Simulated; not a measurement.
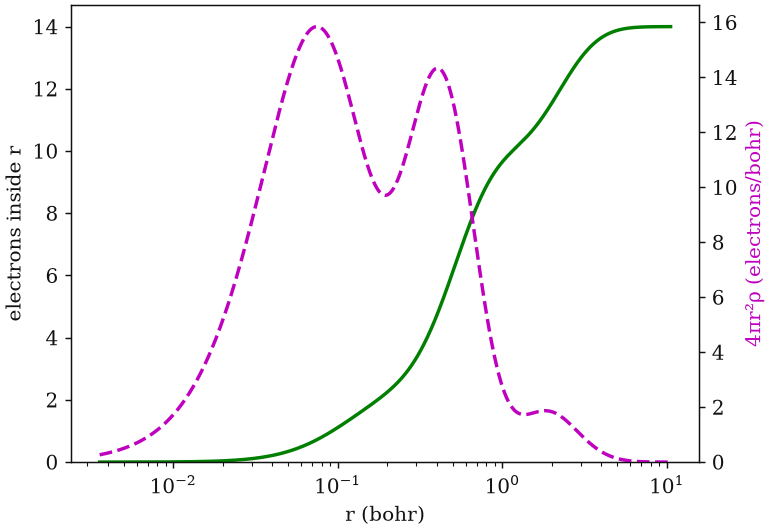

System: atomic silicon (Si), configuration [Ne] 3s2 3p2 (high spin). The calculation used the in-house radial solver at this level: scalar-relativistic Kohn-Sham, BLYP, spin-polarised, spherical densities, finite nucleus.

The plot shows the number of electrons inside radius r (solid) and the radial density 4πr²ρ (dashed).

> Read the plot.

The count levels off at 14 electrons. Half of them lie within 0.573 bohr, 90 % within 2.66 bohr and 99 % within 4.87 bohr. The radial density has minima at 0.195 and 1.36 bohr, where the count stands at 2.2 and 10.4; these part the shells that the density resolves.

Time and hardware: the run behind this took 5.3 s of wall time on one thread (processor not recorded).
